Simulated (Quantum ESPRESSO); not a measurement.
# ZrB: near-edge structure at the B K edge

ZrB, cubic, space group Fm3̄m (No. 225), a = 4.650 Å. Nearest to the absorbing atom are six Zr at 2.32 Å. The B K edge was computed with PBE in Quantum ESPRESSO's XSpectra, from dipole transitions into the empty bands. One of the 12 atoms of the repeated cell carries a core hole, and the excited electron sits in the lowest empty state. Each line is drawn as a Lorentzian of 0.4 eV half width that widens to 1.75 eV at 25 eV.

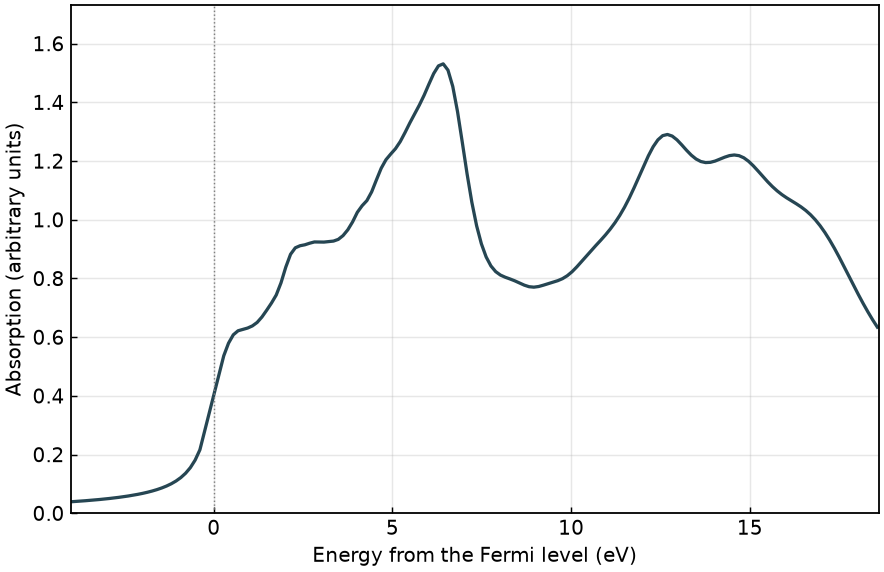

The dipole rule lets the 1s electron go into empty p states of the B atom alone. The curve peaks 6.4 eV above the Fermi level; further maxima stand at 12.7 eV and 14.6 eV (84 % and 80 % of its height). Half of the greatest height is reached at 1.8 eV. The cell is small for a core hole: its images are 5.7 Å away.

What the underlying runs cost (PBE, ZrB, cutoff 56 Ry), all on 4 MPI ranks of Intel Xeon 6975P-C (Granite Rapids), shared host:

| program | run | atoms | k-mesh | core hole | wall time |
| --- | --- | --- | --- | --- | --- |
| Quantum ESPRESSO's pw.x | SCF | 2 | 10×10×10 | – | 5.7 s |
| Quantum ESPRESSO's pw.x | SCF | 12 | 5×6×6 | XCH | 2.9 min |
| Quantum ESPRESSO's xspectra.x | absorption spectrum | 12 | 6×6×6 | XCH | 6.7 min |

Each time is that of one step. Some steps read the files of earlier runs, which need not all be listed here.

[This study's Quantum ESPRESSO runs used version 7.5.]
